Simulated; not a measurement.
# Reflectivity of CdTe

CdTe, cubic, space group F4̄3m (No. 216); a = 6.480 Å. The program computed the response with PBE, from independent transitions between the bands, on a mesh of 10 × 10 × 10 k-points with the bands interpolated in between, with Gaussian lines of 0.17 eV full width. The curve follows from the dielectric function.

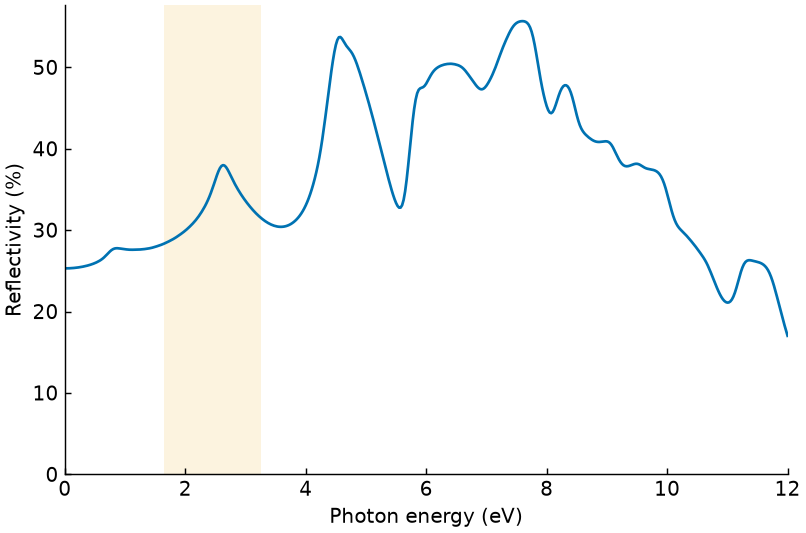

At normal incidence a surface in air reflects 25.3 % of light far below the gap, as long as the ions hold still. Visible light is shaded.

Excitons are missing, so measured absorption is stronger near its onset. Local fields are left out too. PBE as a rule gives too small a gap, while the missing spin–orbit coupling, sizeable for Te, as a rule widens it.

The run (SCF, optical response and bands, PBE, CdTe, 2 atoms, k-mesh 6×6×6, cutoff 420 eV, dense mesh 10×10×10) took 39 s on 4 threads of AMD EPYC (Zen 3), shared host.
